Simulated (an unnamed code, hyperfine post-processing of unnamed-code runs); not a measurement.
# LiMnO2: isotropic lines and sites in a paramagnetic 7Li spectrum

Calculated values: DFT, PBEsol+U, plane-wave PAW, default files (PAW set soft_2), collinear spin, scalar-relativistic (unnamed code), contact and point-dipole shifts scaled to 320 K with Θ = 0 K (a pure Curie law); spin-only moments, above the ordering temperature.

```cif
data_structure
_symmetry_space_group_name_H-M 'P 1'
_symmetry_Int_Tables_number 1
_cell_length_a 2.8080
_cell_length_b 4.5740
_cell_length_c 5.7520
_cell_angle_alpha 90.000
_cell_angle_beta 90.000
_cell_angle_gamma 90.000
_cell_volume 73.88
loop_
_atom_site_label
_atom_site_type_symbol
_atom_site_fract_x
_atom_site_fract_y
_atom_site_fract_z
_atom_site_occupancy
Mn1 Mn 0.50000 0.50000 0.36206 1
Mn2 Mn 0.00000 0.00000 0.63794 1
O3 O 0.50000 0.00000 0.40256 1
O4 O 0.00000 0.50000 0.59744 1
O5 O 0.50000 0.00000 0.86251 1
O6 O 0.00000 0.50000 0.13749 1
Li7 Li 0.50000 0.50000 0.88068 1
Li8 Li 0.00000 0.00000 0.11932 1
```

7Li MAS at 2.35 T (38.9 MHz), 30 kHz, 320 K; contact and dipolar shift alone, no orbital or quadrupolar part; lines under 1.5 % of the strongest are left out. Lines of the NMR spectrum (strongest = 100):

```
position (ppm)  intensity
       -2217.2        4.9
       -1445.8         22
        -674.4        100
          97.1        100
         868.5         57
        1640.0         35
        2411.4        9.0
        3182.8        1.9
```

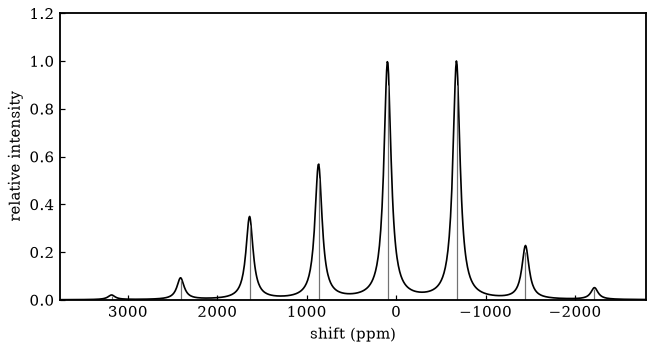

The NMR spectrum, broadened with Lorentzians of width 96 ppm; bars mark the lines.

Q: Find the isotropic shifts among the lines and assign them to the Li sites.

Sidebands are spaced by 771 ppm (the spinning rate over the resonance of 38.9 MHz). An isotropic line need not be the tallest: it is the area-weighted centre of its own family of sidebands, and the one that stays put when the rate is changed. Isotropic shifts: 97 ppm for atom 7 and the 1 atom equivalent to it (10 Mn through links of 86 to 93° (12) and 175° (4)), reduced anisotropy 2145 ppm.

Run time: 7.9 s on 4 threads of Intel Xeon Platinum 8259CL at 2.50GHz (Skylake/Cascade Lake), shared host (unnamed code, SCF and fields at the nuclei, PBEsol+U, spin-polarised, LiMnO2, 8 atoms, k-mesh 8×5×4, cutoff 420 eV).

[Logs are printed without paths, hosts, clocks, repeated set-up lines and the standing remarks that a program may print on its own settings, such as how far it seeks lower states.]

[Hosts, paths, dates, database ids (printed as entryN), source tags and the programs' standing remarks are cut or masked in the printed files.]
